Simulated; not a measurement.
# Relaxation around Tl on the Ca site in CaF₂

Tl on the Ca site in CaF₂, a crystal with space group Fm3̄m: charge state +1, in a supercell of 81 atoms whose total spin moment was set to 2 μB. The atoms were relaxed with PBEsol.

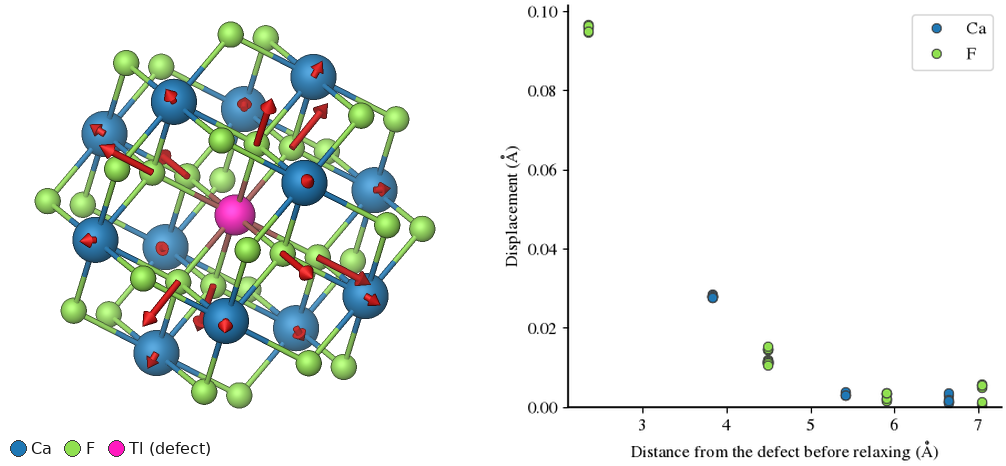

Left: the surroundings of the defect before relaxing, with arrows 16 times as long as the displacements. Right: how far each other atom moves.

The nearest neighbours of the Tl atom are eight F. Their distance from it grows from 2.35 to 2.44 Å on average. The largest displacement of another atom is 0.10 Å; beyond 5.7 Å, half the shortest distance between a defect and its periodic image, no atom moves by more than 0.01 Å.

Cost of the run (relaxation of atoms, PBEsol, spin-polarised, Ca26TlF54, 81 atoms, charge +1, k-mesh 1×1×1, cutoff 420 eV): 5.7 min of wall time on 4 threads of Arm Neoverse V1, shared host.
